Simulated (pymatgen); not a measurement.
# Neutron powder lines of SrZrS₃

SrZrS₃ is orthorhombic, space group Pnma (No. 62). This is a computed pattern, not a measured one: kinematic neutron intensities for neutrons of 2.52 Å from 0° to 65°, with B factors of 0.4 to 0.6 Å², nuclear scattering alone. Lines under 0.5 % of the strongest are left out.

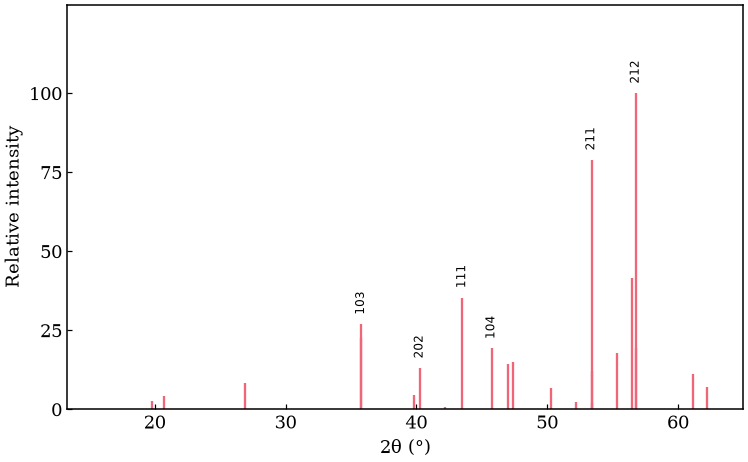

**Which spacing of lattice planes gives the strongest line?** d = λ / (2 sin θ) = 2.5200 / (2 × sin 28.400°) = 2.649 Å; the planes are (212).

**Where would the line at 35.80° stand with neutrons of 1.8 Å?** The spacing stays at 4.099 Å, so sin θ = 1.8 / (2 × 4.099) = 0.2195 and 2θ = 25.4°.

Run time: 1.1 s on 1 thread of Arm Neoverse V2, shared host (pymatgen, neutron powder pattern, SrZrS3).
